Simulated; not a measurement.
# WNH2 (sextet): trial inputs and their diagnosis

2 inputs are run for WNH2 (sextet) as typed; the log has to tell whether the result can be used and what must change.

Computed with an electronic-structure code, Gaussian basis. Level: the settings change from run to run.

30 further runs of the same task are left out: 8 for a known fault of the program, 9 that didn't finish, 13 set aside as unsound or not needed. Runs told in other sessions of the task aren't counted.

### 1 The geometry

The geometry is a PBE0/def2-TZVP stationary point (not a proven minimum). No spin-orbit coupling is included. Elements past krypton take def2 core potentials.

4 atoms, charge 0, spin multiplicity 6.

Atoms are counted from 1 here; the program's logs count them from 0.

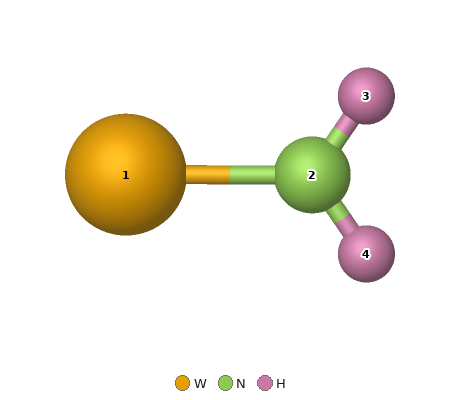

The structure; tungsten amber, nitrogen green, hydrogen pink; atoms are numbered from 1 in the order of the file.

### 2 Input 1

in.yaml reads:

```yaml
crystal:
  periodic: [false, false, false]
  atoms:
    - {symbol: W, position_ang: [0.000000, 0.000000, 0.163075]}
    - {symbol: N, position_ang: [0.000000, 0.000000, -1.799428]}
    - {symbol: H, position_ang: [0.000000, 0.833754, -2.369029]}
    - {symbol: H, position_ang: [0.000000, -0.833754, -2.369029]}
basis:
  gaussian: {orbitals: def2-SVP}
magnetization: {spin_polarized: false, initial_magnetization: 5}
correlation: {active_space: {window: {electrons: 2, orbitals: 1}}}
accuracy: high
```

Run with:

```console
> dft run in.yaml --threads 1 --pin off --events-out ev --progress --plain --max-ram 2393MiB
```

The log of the run:

```text
Functional definition: HF
  name "HF"
  cite "Fock, Z. Phys. 61, 126 (1930) doi:10.1007/BF01340294"
  parent pbe
  exchange = exact_x
  correlation = 0
1224 factors; integrals over basis functions are off by at most 3.0e-9 eV
mean field evaluation 1: about -3314.7738 eV, gradient 3.1e1 eV
mean field evaluation 2: about -3314.9016 eV, gradient 3.1e1 eV
mean field evaluation 4: about -3317.5535 eV, gradient 3.0e0 eV
mean field evaluation 8: about -3317.6035 eV, gradient 4.6e-1 eV
mean field evaluation 16: about -3317.6046 eV, gradient 1.3e-6 eV
mean field evaluation 32: about -3316.8726 eV, gradient 9.1e-7 eV
mean field evaluation 64: about -3317.0783 eV, gradient 1.2e1 eV
mean field evaluation 96: about -3316.8712 eV, gradient 3.3e-1 eV
mean field -3317.60456642 eV, -121.9197190629 hartree, gradient 4.5e-8 eV, S^2 8.750000; 10 other end points of the search recorded, 0 dependent functions left out
reference -3317.60456642 eV, -121.9197190629 hartree; 14, 9 occupied and 42, 47 virtual orbitals, 1224 factors
Error: 2 electrons in 1 orbitals form no window around the highest filled level of the reference
```

It took 2.4 s on 1 thread of AMD EPYC 7R43, shared host.

**Diagnosis.** The run stopped with an error. The active window can't be built from these electrons and orbitals. Cure: choose counts that fit the spin, the electrons and the basis.

### 3 Input 2

in.yaml reads:

```yaml
crystal:
  periodic: [false, false, false]
  atoms:
    - {symbol: W, position_ang: [0.000000, 0.000000, 0.163075]}
    - {symbol: N, position_ang: [0.000000, 0.000000, -1.799428]}
    - {symbol: H, position_ang: [0.000000, 0.833754, -2.369029]}
    - {symbol: H, position_ang: [0.000000, -0.833754, -2.369029]}
basis:
  gaussian: {orbitals: def2-mTZVP}
magnetization: {spin_polarized: false, initial_magnetization: 5}
correlation: {method: sc_nevpt2, electrons: outside_noble_gas, active_space: {window: {electrons: 7, orbitals: 7}, states: [{multiplicity: 6, irrep: T2g, weights: [1]}]}}
accuracy: high
```

Launched as before.

The log of the run:

```text
Functional definition: HF
  name "HF"
  cite "Fock, Z. Phys. 61, 126 (1930) doi:10.1007/BF01340294"
  parent pbe
  exchange = exact_x
  correlation = 0
1229 factors; integrals over basis functions are off by at most 3.3e-9 eV
mean field evaluation 1: about -3315.5688 eV, gradient 3.4e1 eV
mean field evaluation 2: about -3315.6561 eV, gradient 3.5e1 eV
mean field evaluation 4: about -3318.9143 eV, gradient 3.4e0 eV
mean field evaluation 8: about -3318.9778 eV, gradient 5.6e-1 eV
mean field evaluation 16: about -3318.9797 eV, gradient 4.2e-6 eV
mean field evaluation 32: about -3318.3472 eV, gradient 4.7e-7 eV
mean field evaluation 64: about -3314.9184 eV, gradient 3.4e1 eV
mean field -3318.97971204 eV, -121.9702547321 hartree, gradient 2.2e-8 eV, S^2 8.750000; 7 other end points of the search recorded, 0 dependent functions left out
reference -3318.97971204 eV, -121.9702547321 hartree; 14, 9 occupied and 47, 52 virtual orbitals, 1229 factors
Error: the irrep T2g is not accepted for these orbitals, which take A1, B1, B2, A2, or 1 to 4
```

Run time: 2.6 s. Hardware: 1 thread of AMD EPYC 7R43, shared host.

What is wrong: The run stopped with an error. The symmetry label isn't among those of the (sub)group in which the program labels its orbitals. Fix: name an irrep that the log lists.

### 4 Summary

| input | level | ended | cause | time |
| --- | --- | --- | --- | --- |
| 1 | CASSCF(2,1)/def2-SVP | stopped by an error | the active window can't be built from these electrons and orbitals | 2.4 s |
| 2 | NEVPT2(7,7)/def2-mTZVP | stopped by an error | the symmetry label isn't among those of the (sub)group in which the program labels its orbitals | 2.6 s |

2 stopped by an error.
